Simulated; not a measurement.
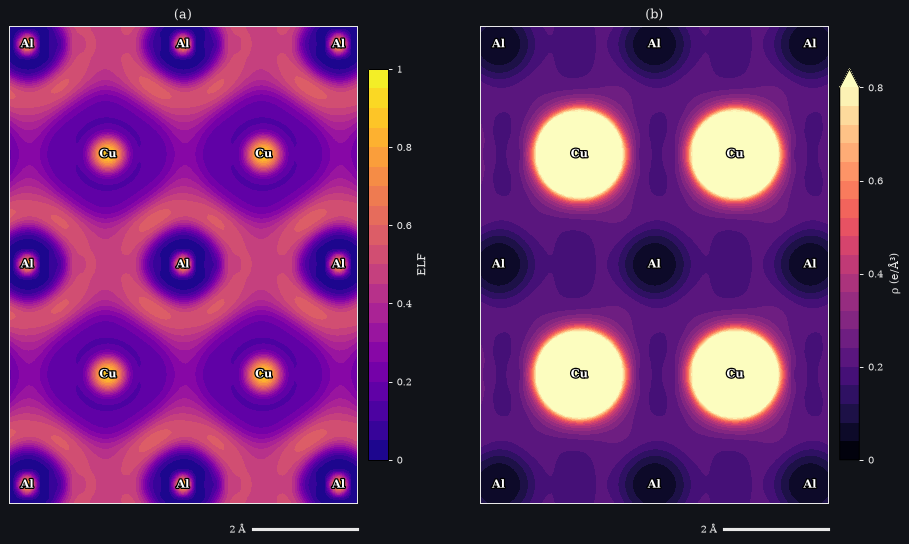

The picture shows: AlCu. (a) ELF; (b) valence charge density (pseudo) on the (110) plane of the conventional cell.

Space group P4mm; a structure from a database of computed crystals, not necessarily the ambient phase; changed on purpose from its base cell (mode 4 frozen in at -0.038 Å, equal normal strain along x, y and z +0.0167); computed pressure about −6 GPa in this cell; computed without spin polarisation; PAW files of the earlier set (soft_1).

Method: DFT PBEsol, scalar-relativistic, plane waves, PAW.

The density is the valence pseudo-density of a PAW calculation; it isn't the true density close to the nuclei.

Input file:

```
crystal:
  lattice:
    - [3.0053612153, 0.0, 0.0]
    - [0.0, 3.0053612153, 0.0]
    - [0.0, 0.0, 3.0053612153]
  atoms:
    - { symbol: Al, position: [-0.0129567154, 0.0, 0.0] }
    - { symbol: Cu, position: [0.5055014024, 0.5, 0.5] }
basis:
  ecutwfc: 520.0
kpoints:
  mp_grid: { grid: [16, 16, 16] }
hamiltonian:
  xc: pbesol
  pseudopotentials: { kind: paw, paw: { folder: soft_1 } }
scf:
  occupations: { method: gaussian, width: 0.15 }
output:
  forces: true
  stress: true
  eigenvalues: true
  write_density: true
  write_potential: true
  elf: true
  volumetric_format: npy
```

Command:

```sh
dft run input.yaml --threads 1 --pin off --max-ram 2048MiB --backend cpu --events-out ev --progress --plain --runs-dir out
```

Below, planes, directions and counts refer to the conventional cell (a = 3.01 Å, b = 3.01 Å, c = 3.01 Å, α = 90.00°, β = 90.00°, γ = 90.00°).

Interpret the plot.

- The plane passes through Al and Cu nuclei.
- Al–Cu (2.57 Å): ρ at the midpoint is about 0.27 e/Å³; the ELF is about 0.45 at the midpoint.
- Al–Cu (2.64 Å): the density is about 0.24 e/Å³ at the midpoint; the ELF is about 0.40 at the midpoint.
- Between the atoms the lowest density in this plane is 0.16 e/Å³.
- The features right at Cu lie inside the PAW spheres, where the map follows smoothed inner orbitals and isn't to be read closely.

Does the calculation give a band gap?

It is gapless in this calculation (a metal or semimetal).

Cost: the PBEsol single point behind this (2 atoms in its input) took 57 s of wall time on one thread of Arm Neoverse N1, with a peak memory of 0.5 GiB. The host was shared, so the time is rough. The program was a development build.
